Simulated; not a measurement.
# Si3N4 (P6_3/m): the gap under strain at three levels

Aim: how the gap of Si3N4 (P6_3/m) follows strain, by a semilocal functional, a hybrid and G0W0.

Main program and level: unnamed code; a semilocal functional, HSE06 and G0W0, plane waves, PAW.

### Step 1. The structure

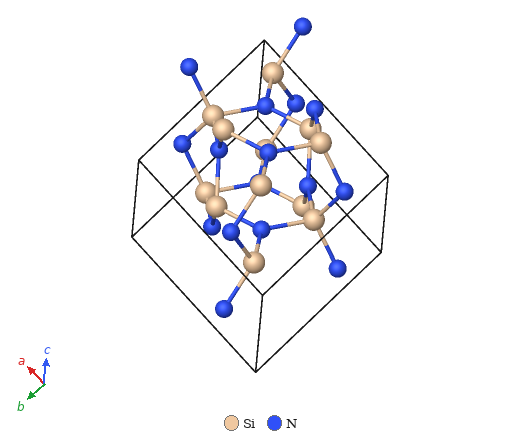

Start, viewed from a free direction; silicon light orange, nitrogen blue. 1×1×2 cells are drawn.

Coordinates:

```xyz
14
Lattice="7.6044 0.0000 0.0000 -3.8022 6.5856 0.0000 0.0000 0.0000 2.9063" Properties=species:S:1:pos:R:3 pbc="T T T"
Si    5.1801    1.1496    0.7266
Si    1.5945    5.0609    2.1797
Si    4.0188    3.9113    0.7266
Si   -1.3779    5.4360    2.1797
Si    2.2077    1.5247    0.7266
Si   -0.2166    2.6743    2.1797
N    -1.0237    2.1748    0.7266
N     5.2091    0.2009    2.1797
N     2.4306    4.6116    0.7266
N     4.8259    4.4108    2.1797
N    -1.4069    6.3847    0.7266
N     1.3716    1.9740    2.1797
N     3.8022    2.1952    0.7266
N     0.0000    4.3904    2.1797
```

The start is a cell from the Crystallography Open Database.

### Step 2. Unstrained: relaxing the ions

A relaxation at this level of theory: leftover forces would pass straight into the levels.

This step: DFT, PBE, plane waves, PAW; PAW set soft_1.

Input file input.yaml:

```yaml
crystal:
  lattice:
    - [7.6044, 0.0, 0.0]
    - [-3.8022, 6.5856035805, 0.0]
    - [0.0, 0.0, 2.9063]
  atoms:
    - { symbol: Si, position: [0.768477, 0.174557, 0.25] }
    - { symbol: Si, position: [0.59392, 0.768477, 0.75] }
    - { symbol: Si, position: [0.825443, 0.59392, 0.25] }
    - { symbol: Si, position: [0.231523, 0.825443, 0.75] }
    - { symbol: Si, position: [0.40608, 0.231523, 0.25] }
    - { symbol: Si, position: [0.174557, 0.40608, 0.75] }
    - { symbol: "N", position: [0.0305, 0.33024, 0.25] }
    - { symbol: "N", position: [0.70026, 0.0305, 0.75] }
    - { symbol: "N", position: [0.66976, 0.70026, 0.25] }
    - { symbol: "N", position: [0.9695, 0.66976, 0.75] }
    - { symbol: "N", position: [0.29974, 0.9695, 0.25] }
    - { symbol: "N", position: [0.33024, 0.29974, 0.75] }
    - { symbol: "N", position: [0.6666666667, 0.3333333333, 0.25] }
    - { symbol: "N", position: [0.3333333333, 0.6666666667, 0.75] }
kpoints:
  mp_grid: { grid: [6, 6, 8] }
hamiltonian:
  xc: pbe
  pseudopotentials: { kind: paw, paw: { folder: soft_1 } }
scf:
  occupations: { method: fermi_dirac, width: 0.02 }
relax:
  f_tol: 0.01
```

Run with:

```
$ dft run input.yaml --threads 3 --pin off --max-ram 92160MiB --backend cuda --events-out ev --progress --plain --runs-dir out --devices 1 --max-vram 13GiB
```

Numbers of over 12 decimals in the logs are rounded to 6 here.

Output:

```text
GPUs: using 1 of 1 available (devices: 1).
Engine: dft, x86_64-unknown-linux-gnu
Pseudopotentials: kind: paw
Pseudopotential: Si, paw, valence charge 4, recommended cutoff 420 eV (normal), soft_1/Si.paw
Pseudopotential: N, paw, valence charge 5, recommended cutoff 420 eV (normal), soft_1/N.paw
Functional definition: PBE
  parameter kappa = 0.804
  parameter beta = 0.066725
  exchange = pbe_x(kappa = kappa, mu = beta*pi^2/3)
  correlation = pbe_c(beta = beta)
device memory: the entry about to start is reckoned to put 3.5 GiB on a device that reports 54.1 GiB free (of which the cap on the GPU budget leaves the run 13.0 GiB)
GPU FFT provider: cuFFT
GPU libraries: cuBLAS 13.8.2, cuFFT 12.4.0, cuSOLVER 12.3.4
Crystal: 14 atoms, lattice volume = 145.546 Å³
Basis set: ecut = 420 eV, 2823 PW (Γ), exchange–correlation on 108×108×40 points (8 copies of the dense FFT grid, shifted against one another)
Bands: 46, of which v1, the nominal top of the filled ones, is band 32 counted from 1 (31 counted from 0)
Symmetry: 12 space group operations
Space group: P63/m (ITA 176), of the structure as read, at distance tolerance 5.3e-5 Å
k-points: 40 of 288
Non-local potential: Si, projectors of the file, l = 0: 2, l = 1: 2, l = 2: 1
Non-local potential: N, projectors of the file, l = 0: 2, l = 1: 2, l = 2: 1
PAW form: soft (Blöchl's): semilocal exchange-correlation on the pseudo side does not see the compensation charge
PAW one-centre angular grid: Si, 110 points (default); XC on 64 Gauss nodes
PAW one-centre angular grid: N, 110 points (default); XC on 64 Gauss nodes
Initial density: superposition of atomic densities (chi_scale 0.1, normalization cell, long waves kept (reshape's long-wave potential 0.02 eV rms))
Initial wavefunctions: pseudopotential atomic-orbital guess
GPU buffer pool allocated for 58320 grid points (all kernels)
GPU transforms: local potential and band sums: pruned to the plane-wave sphere, on 54×54×20
Functional: x = pbe(κ = 0.804, μ = 0.219515), c = pbe(β = 0.066725)
SCF iter   1: F=—  HF=-6913.316840 eV  |F-HF|=—  |Δ(HF+E_count)|=         —  Δρ=1.57e-1  dr2=3.73e1  ethr=3.10e-3  ⟨swp⟩=7.1  Hψ=8994  notcnv=0  defer=5
preconditioner: auto → Resta (q_TF=auto, 2.379 Å⁻¹)  ε∞=3.5  [insulator: Δε(μ)=6.028 eV  Ē_g=15.531 eV  σ=0.020 eV  W_gap=1.00  n_scr=32 (ndim 8)  ℏωp=24.6 eV  f_vac=0.009  D(μ)=0.00/eV (n_scr^D=0)  ε∞_Penn≈3.5]
SCF iter   2: F=—  HF=-6902.036360 eV  |F-HF|=—  |Δ(HF+E_count)|=    1.13e1  Δρ=4.96e-2  dr2=2.09e0  ethr=3.10e-3  ⟨swp⟩=3.6  Hψ=4833  notcnv=0  defer=320
SCF iter   3: F=—  HF=-6901.780549 eV  |F-HF|=—  |Δ(HF+E_count)|=   2.56e-1  Δρ=2.49e-2  dr2=5.03e-1  ethr=3.10e-3  ⟨swp⟩=1.3  Hψ=2175  notcnv=0  defer=320
[...]
relax step   2: F+E_penalty+E_count = -6901.77409458 eV  Δ(F+E_penalty+E_count) = -7.928e-4 eV  max|allowed force component| = 1.470e-2 eV/Å  Δτ_max = 0.0037 Å  (5 SCF iters, dr2 threshold 1.30e-7 eV, accepted)
[...]
relax step   3: F+E_penalty+E_count = -6901.77425069 eV  Δ(F+E_penalty+E_count) = -1.561e-4 eV  max|allowed force component| = 6.104e-3 eV/Å  Δτ_max = 0.0027 Å  (4 SCF iters, accepted)
SCF converged after 4 iterations
Free energy (F): -6901.774251 eV
Harris-Foulkes:  -6901.774251 eV  (|F-HF|=3.85e-8)
Internal energy: -6901.774251 eV  (E = F + TS)
E sigma→0 (E₀):  -6901.774251 eV
Fermi energy:    10.453370 eV
--- Per-component energies (eV) ---
  E_band       = 63.739892
  E_kinetic    = 1335.928685
  E_local      = -2028.535951  (includes V_loc(G=0)·N_el)
  E_nonlocal   = 405.726961
  E_hartree    = 718.365896
  E_xc         = -828.744832
  E_vxc        = -908.690107  (∫ρ·V_xc dr)
  E_paw        = -4098.943710  (= ΣΔE_a)
  E_vpaw       = -177.425858  (= ΣTr[D̂ρ^β])
  E_aug_tail   = 0.007435  (compensation charges beyond the density's cutoff)
  E_ewald      = -2405.578735
  E_smearing   = -0.000000  (= −TS)
  E_closure    = -0.000000  (closes the sum)
  Σ components = -6901.774251   (vs F -6901.774251, Δ=0.00e0)
--- Forces (eV/Å), atoms counted from 1 ---
  atom   1  Si    -0.00373870    -0.00442773    -0.00000000
  atom   2  Si     0.00196518    -0.00545167     0.00000000
  atom   3  Si     0.00570387    -0.00102394     0.00000000
  atom   4  Si     0.00373870     0.00442773     0.00000000
  atom   5  Si    -0.00196518     0.00545167    -0.00000000
  atom   6  Si    -0.00570387     0.00102394    -0.00000000
  atom   7  N      0.00503571     0.00348525     0.00000000
  atom   8  N     -0.00050046     0.00610368     0.00000000
  atom   9  N     -0.00553617     0.00261843     0.00000000
  atom  10  N     -0.00503571    -0.00348525    -0.00000000
  atom  11  N      0.00050046    -0.00610368    -0.00000000
  atom  12  N      0.00553617    -0.00261843    -0.00000000
  atom  13  N      0.00000000    -0.00000000    -0.00000000
  atom  14  N     -0.00000000     0.00000000     0.00000000
  max |Σ_I F_I| component: 6.51e-18 eV/Å
--- Relaxed structure (3 steps of the walk, 3 accepted, 0 SCFs on fresh bases) ---
  F+E_penalty+E_count = -6901.77425069 eV   max|allowed force component| = 6.104e-3 eV/Å
  atoms:
    - { symbol: Si, position: [0.767602, 0.173761, 0.250000] }
    - { symbol: Si, position: [0.593841, 0.767602, 0.750000] }
    - { symbol: Si, position: [0.826239, 0.593841, 0.250000] }
    - { symbol: Si, position: [0.232398, 0.826239, 0.750000] }
    - { symbol: Si, position: [0.406159, 0.232398, 0.250000] }
    - { symbol: Si, position: [0.173761, 0.406159, 0.750000] }
    - { symbol: N, position: [0.029602, 0.329696, 0.250000] }
    - { symbol: N, position: [0.699907, 0.029602, 0.750000] }
    - { symbol: N, position: [0.670304, 0.699907, 0.250000] }
    - { symbol: N, position: [0.970398, 0.670304, 0.750000] }
    - { symbol: N, position: [0.300093, 0.970398, 0.250000] }
    - { symbol: N, position: [0.329696, 0.300093, 0.750000] }
    - { symbol: N, position: [0.666667, 0.333333, 0.250000] }
    - { symbol: N, position: [0.333333, 0.666667, 0.750000] }
```

Run time: 8.4 s. Hardware: 1 × NVIDIA H100 80GB HBM3 (shared by 6 runs) with 3 threads of AMD EPYC 7R13 (Zen 3), shared host; peak memory 0.95 GiB.

Step by step:

```csv
step,energy less that of the first step (eV),largest force component (eV/Å)
1,0.0000,0.0457
2,-0.0008,0.0147
3,-0.0009,0.0061
```

Forces are held to the 12 operations that the run works with; a distortion that breaks them can't arise in this run.

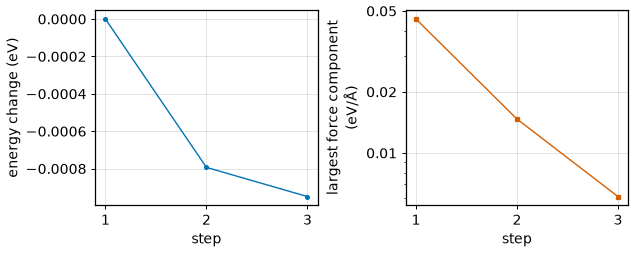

Energy and largest force along the relaxation.

The relaxed structure:

```cif
data_structure
_symmetry_space_group_name_H-M 'P 1'
_symmetry_Int_Tables_number 1
_cell_length_a 7.6044
_cell_length_b 7.6044
_cell_length_c 2.9063
_cell_angle_alpha 90.000
_cell_angle_beta 90.000
_cell_angle_gamma 120.000
_cell_volume 145.55
loop_
_atom_site_label
_atom_site_type_symbol
_atom_site_fract_x
_atom_site_fract_y
_atom_site_fract_z
_atom_site_occupancy
Si1 Si 0.76760 0.17376 0.25000 1
Si2 Si 0.59384 0.76760 0.75000 1
Si3 Si 0.82624 0.59384 0.25000 1
Si4 Si 0.23240 0.82624 0.75000 1
Si5 Si 0.40616 0.23240 0.25000 1
Si6 Si 0.17376 0.40616 0.75000 1
N7 N 0.02960 0.32970 0.25000 1
N8 N 0.69991 0.02960 0.75000 1
N9 N 0.67030 0.69991 0.25000 1
N10 N 0.97040 0.67030 0.75000 1
N11 N 0.30009 0.97040 0.25000 1
N12 N 0.32970 0.30009 0.75000 1
N13 N 0.66667 0.33333 0.25000 1
N14 N 0.33333 0.66667 0.75000 1
```

### Step 3. Unstrained: PBE

Input file input.yaml:

```yaml
crystal:
  lattice:
    - [7.6044, 0.0, 0.0]
    - [-3.8022, 6.5856035805, 0.0]
    - [0.0, 0.0, 2.9063]
  atoms:
    - { symbol: Si, position: [0.7676016691, 0.1737607939, 0.25] }
    - { symbol: Si, position: [0.5938408753, 0.7676016691, 0.75] }
    - { symbol: Si, position: [0.8262392061, 0.5938408753, 0.25] }
    - { symbol: Si, position: [0.2323983309, 0.8262392061, 0.75] }
    - { symbol: Si, position: [0.4061591247, 0.2323983309, 0.25] }
    - { symbol: Si, position: [0.1737607939, 0.4061591247, 0.75] }
    - { symbol: "N", position: [0.0296022515, 0.3296955768, 0.25] }
    - { symbol: "N", position: [0.6999066747, 0.0296022515, 0.75] }
    - { symbol: "N", position: [0.6703044232, 0.6999066747, 0.25] }
    - { symbol: "N", position: [0.9703977485, 0.6703044232, 0.75] }
    - { symbol: "N", position: [0.3000933253, 0.9703977485, 0.25] }
    - { symbol: "N", position: [0.3296955768, 0.3000933253, 0.75] }
    - { symbol: "N", position: [0.6666666667, 0.3333333333, 0.25] }
    - { symbol: "N", position: [0.3333333333, 0.6666666667, 0.75] }
kpoints:
  mp_grid: { grid: [6, 6, 8] }
  band_path:
    path:
      - [0.0, 0.0, 0.0]
      - [0.5, 0.0, 0.0]
      - [0.33333333, 0.33333333, 0.0]
      - [0.0, 0.0, 0.5]
      - [0.5, 0.0, 0.5]
      - [0.33333333, 0.33333333, 0.5]
      - [0.0, 0.0, 0.15]
    npoints: 1
hamiltonian:
  xc: pbe
  pseudopotentials: { kind: paw, paw: { folder: soft_1 } }
scf:
  occupations: { method: fermi_dirac, width: 0.02 }
  n_extra_bands: 8
output:
  eigenvalues: true
  forces: true
  stress: true
```

Output:

```text
[...]
GPUs: using 1 of 1 available (devices: 1).
[...]
GPU FFT provider: cuFFT
GPU libraries: cuBLAS 13.8.2, cuFFT 12.4.0, cuSOLVER 12.3.4
Crystal: 14 atoms, lattice volume = 145.546 Å³
Basis set: ecut = 420 eV, 2823 PW (Γ), exchange–correlation on 108×108×40 points (8 copies of the dense FFT grid, shifted against one another)
Bands: 40, of which v1, the nominal top of the filled ones, is band 32 counted from 1 (31 counted from 0)
Symmetry: 12 space group operations
[...]
k-points: 40 of 288
[...]
GPU buffer pool allocated for 58320 grid points (all kernels)
[...]
SCF iter   1: F=—  HF=-6913.303325 eV  |F-HF|=—  |Δ(HF+E_count)|=         —  Δρ=1.56e-1  dr2=3.72e1  ethr=3.10e-3  ⟨swp⟩=9.6  Hψ=8575  notcnv=0
[...]
SCF iter   9: F=-6901.774251 eV  HF=-6901.774251 eV  |F-HF|=3.01e-8  |Δ(HF+E_count)|=   2.15e-6  Δρ=3.31e-6  dr2=1.43e-8  ethr=1.56e-10  ⟨swp⟩=16.6  Hψ=9976  notcnv=0
SCF 1 converged in 9 iterations: F = -6901.774251 eV  dr2 = 1.43e-8
[...]
NSCF: frozen V_eff on 7 k-points
SCF converged after 9 iterations
Free energy (F): -6901.774251 eV
[...]
Internal energy: -6901.774251 eV  (E = F + TS)
E sigma→0 (E₀):  -6901.774251 eV
Fermi energy:    10.453384 eV
[...]
--- Forces (eV/Å), atoms counted from 1 ---
  atom   1  Si    -0.00370042    -0.00448200    -0.00000000
  atom   2  Si     0.00203131    -0.00544566     0.00000000
  atom   3  Si     0.00573173    -0.00096366     0.00000000
  atom   4  Si     0.00370042     0.00448200     0.00000000
  atom   5  Si    -0.00203131     0.00544566    -0.00000000
  atom   6  Si    -0.00573173     0.00096366    -0.00000000
  atom   7  N      0.00488659     0.00339028     0.00000000
  atom   8  N     -0.00049278     0.00592705     0.00000000
  atom   9  N     -0.00537937     0.00253677     0.00000000
  atom  10  N     -0.00488659    -0.00339028    -0.00000000
  atom  11  N      0.00049278    -0.00592705    -0.00000000
  atom  12  N      0.00537937    -0.00253677    -0.00000000
  atom  13  N      0.00000000    -0.00000000    -0.00000000
  atom  14  N     -0.00000000     0.00000000     0.00000000
  max |Σ_I F_I| component: 1.73e-18 eV/Å
--- Stress (GPa, compression-positive) ---
        5.438301       0.000002       0.000000
       -0.000002       5.438301       0.000000
        0.000000       0.000000       5.413592
  P = ⅓ Tr σ = 5.4301 GPa (54.301 kbar)
--- Band table (eV; the first three rows and the last of 40) ---
  k-point 0: bands = [... 28 lower, 7.0019, 7.8226, 7.8995, 8.0906, 12.6199, 13.0343, 13.1944, 13.1944, ... 4 higher]
  k-point 1: bands = [... 28 lower, 7.0338, 7.2099, 7.3834, 8.2751, 13.6575, 13.7520, 14.0484, 14.0484, ... 4 higher]
  k-point 2: bands = [... 28 lower, 6.7009, 6.9704, 6.9704, 8.2175, 14.0044, 14.0044, 14.8709, 15.0367, ... 4 higher]
  k-point 39: bands = [... 28 lower, 6.8932, 6.8932, 7.1677, 7.1677, 13.3279, 13.3279, 14.1436, 14.1436, ... 4 higher]
```

Elapsed: 8.4 s, on 1 × NVIDIA H100 80GB HBM3 (shared by 6 runs) with 3 threads; peak memory 0.92 GiB; 8 s of CPU time.

Numbers from this step:

- pressure: 5.430 GPa
- gap: 4.330 eV
- valence top at: k = (0.000, 0.000, 0.150)
- conduction bottom at: Γ
- least direct gap: 4.529 eV

The gap is indirect, with the least direct gap 0.20 eV higher. The pressure of 5 GPa says that this functional would expand the cell; it is kept.

### Step 4. Unstrained: G0W0

Now the one-shot GW correction: screening in the RPA, then the self-energy of the levels asked for. This step takes PAW set soft_1 files.

This step: G0W0 on PBE, plane waves, PAW; PAW set soft_1.

input.yaml, the sections that differ from step 3:

```yaml
kpoints:
  mp_grid: { grid: [3, 3, 4] }
scf:
  occupations: { method: fixed }
gw:
  n_empty_bands: 547
  ecut_chi: 140
  qp_bands: [v4, c4]
  qp_kpoints: band_edges
  screening: { model: contour_deformation }
# crystal, hamiltonian: as in step 3
# output: removed
```

Output:

```text
GPUs: using 1 of 1 available (devices: 1).
[...]
GPU FFT provider: cuFFT
GPU libraries: cuBLAS 13.8.2, cuFFT 12.4.0, cuSOLVER 12.3.4
Crystal: 14 atoms, lattice volume = 145.546 Å³
Basis set: ecut = 420 eV, 2823 PW (Γ)
Bands: 46, of which v1, the nominal top of the filled ones, is band 32 counted from 1 (31 counted from 0)
Symmetry: 12 space group operations
[...]
k-points: 9 of 36
[...]
GPU buffer pool allocated for 58320 grid points (all kernels)
[...]
SCF iter   1: F=—  HF=-6913.279061 eV  |F-HF|=—  |Δ(HF+E_count)|=         —  Δρ=1.57e-1  dr2=3.74e1  ethr=3.10e-3  ⟨swp⟩=5.0  Hψ=1622  notcnv=0  defer=100
[...]
SCF iter   9: F=-6901.721833 eV  HF=-6901.721833 eV  |F-HF|=2.27e-8  |Δ(HF+E_count)|=   1.59e-6  Δρ=2.77e-6  dr2=1.02e-8  ethr=1.56e-10  ⟨swp⟩=15.4  Hψ=2407  notcnv=0
SCF 1 converged in 9 iterations: F = -6901.721833 eV  dr2 = 1.02e-8
[...]
G₀W₀ screening: q 1/9
[... further progress lines ...]
[...]
SCF converged after 9 iterations
Free energy (F): -6901.721833 eV
[...]
Internal energy: -6901.721833 eV  (E = F + TS)
E sigma→0 (E₀):  -6901.721833 eV
Fermi energy:    8.221791 eV
[...]
--- Band table (eV; the first three rows and the last of 9) ---
  k-point 0: bands = [... 28 lower, 7.0057, 7.8271, 7.9034, 8.0952, 12.6210, 13.0363, 13.1958, 13.1958, ... 10 higher]
  k-point 1: bands = [... 28 lower, 6.7052, 6.9742, 6.9742, 8.2218, 14.0062, 14.0062, 14.8726, 15.0392, ... 10 higher]
  k-point 2: bands = [... 28 lower, 6.6741, 6.6741, 6.9377, 6.9377, 13.0134, 13.0134, 13.0134, 13.0134, ... 10 higher]
  k-point 8: bands = [... 28 lower, 6.8968, 6.8968, 7.1713, 7.1713, 13.3298, 13.3298, 14.1452, 14.1452, ... 10 higher]
--- G₀W₀: contour deformation, 6 samples at zero and on the imaginary axis and 1 off it, 36 q-points, 547 empty bands' worth ---
  eigenvalues of the whole cell's RPA ε∞ on this k-mesh (on a slab, of 1 + 4πα/V) = 3.9972, 3.9972, 4.2663; static W/v taken at q = 0 is 0.240414
  bands read: the sum over 579 bands ends inside a degenerate multiplet in 4 slots, whose members it reads at an even weight; the widest, k=2: bands 577 to 580 (counted from 1) at 3/4 each
  gw.qp_kpoints: band_edges: 8 of 9 stored k-points solved, in 1 pass; an edge of the gap read off the rows below is read off those points alone
    valence top: of the k-points left out ik 7 came nearest to being solved in a further pass, in band 32 (counted from 1, as in the quasiparticle table): it holds the edge there only if its correction is more favourable than any solved in that band by at least 0.788 eV; those differ by 0.175 eV
    conduction bottom: of the k-points left out ik 7 came nearest to being solved in a further pass, in band 33 (counted from 1, as in the quasiparticle table): it holds the edge there only if its correction is more favourable than any solved in that band by at least 0.865 eV; those differ by 0.172 eV
    ik  band        ε_KS         Σx   Σc(E_QP)       V_xc       Z   E_QP_lin       E_QP  E_QP is
     0    29      7.0057   -21.5570     3.1632   -17.3958  0.7932     5.9994     6.0078  root
     0    30      7.8271   -21.6446     3.2871   -17.3982  0.7889     6.8600     6.8678  root
     0    31      7.9034   -21.7680     3.1505   -17.6923  0.7900     6.9713     6.9783  root
     0    32      8.0952   -21.8916     3.2766   -17.6870  0.7894     7.1600     7.1672  root
     0    33     12.6210    -7.1564    -4.5081   -12.4799  0.8334    13.4408    13.4364  root
     0    34     13.0363    -8.5327    -4.2019   -13.4159  0.8289    13.7206    13.7176  root
     0    35     13.1958    -8.1455    -4.5428   -13.5897  0.8261    14.1028    14.0971  root
     0    36     13.1958    -8.1455    -4.5428   -13.5897  0.8261    14.1028    14.0971  root
[...]
8    33     13.3298    -7.9355    -4.5024   -13.2624  0.8281    14.1590    14.1544  root
     8    34     13.3298    -7.9355    -4.5024   -13.2624  0.8281    14.1590    14.1544  root
     8    35     14.1452    -6.9182    -4.4838   -12.1358  0.8296    14.8827    14.8790  root
     8    36     14.1452    -6.9182    -4.4838   -12.1358  0.8296    14.8827    14.8790  root
```

Run time: 35 s. Hardware: 1 × NVIDIA H100 80GB HBM3 (shared by 6 runs) with 3 threads; peak memory 1.7 GiB.

This step gave:

```yaml
bands_summed: 579
rpa_eps_infinity_on_this_mesh_eigenvalues: 3.997, 3.997, 4.266
plane_waves_in_the_screening_matrix: 539
q_points_in_the_mesh: 36
g0w0_gap_on_the_mesh: 6.108 eV
k_of_the_valence_top: 0, 0, 0.25
k_of_the_conduction_bottom: 0, 0, 0
starting_gap_on_the_mesh: 4.399 eV
z_at_the_valence_top: 0.7914
z_at_the_conduction_bottom: 0.8334
least_direct_g0w0_gap_on_the_computed_points: 6.269 eV
```

The gap on the mesh goes from 4.40 eV to 6.11 eV, a correction of +1.71 eV. Between the two edge states, bare exchange in place of the xc potential would open the gap by 9.34 eV, and correlation takes back 7.63 eV. The start differs from the 4.33 eV found before because this mesh misses an edge.

[end of part 1 of 5]

[Paths, hosts, dates, memory and timing lines, banners, echoed tables and standing remarks are left out of the program output.]

[Logs are printed without paths, hosts, clocks, repeated set-up lines and the standing remarks that a program may print on its own settings, such as how far it seeks lower states.]

[Runs of the session that timed out or met a known fault of the program may be left out.]

[Cells called generated may have been cut or substituted from an entry of the Crystallography Open Database or the Materials Project.]

[Hosts, paths, dates, database ids (printed as entryN), source tags and the programs' standing remarks are cut or masked in the printed files.]
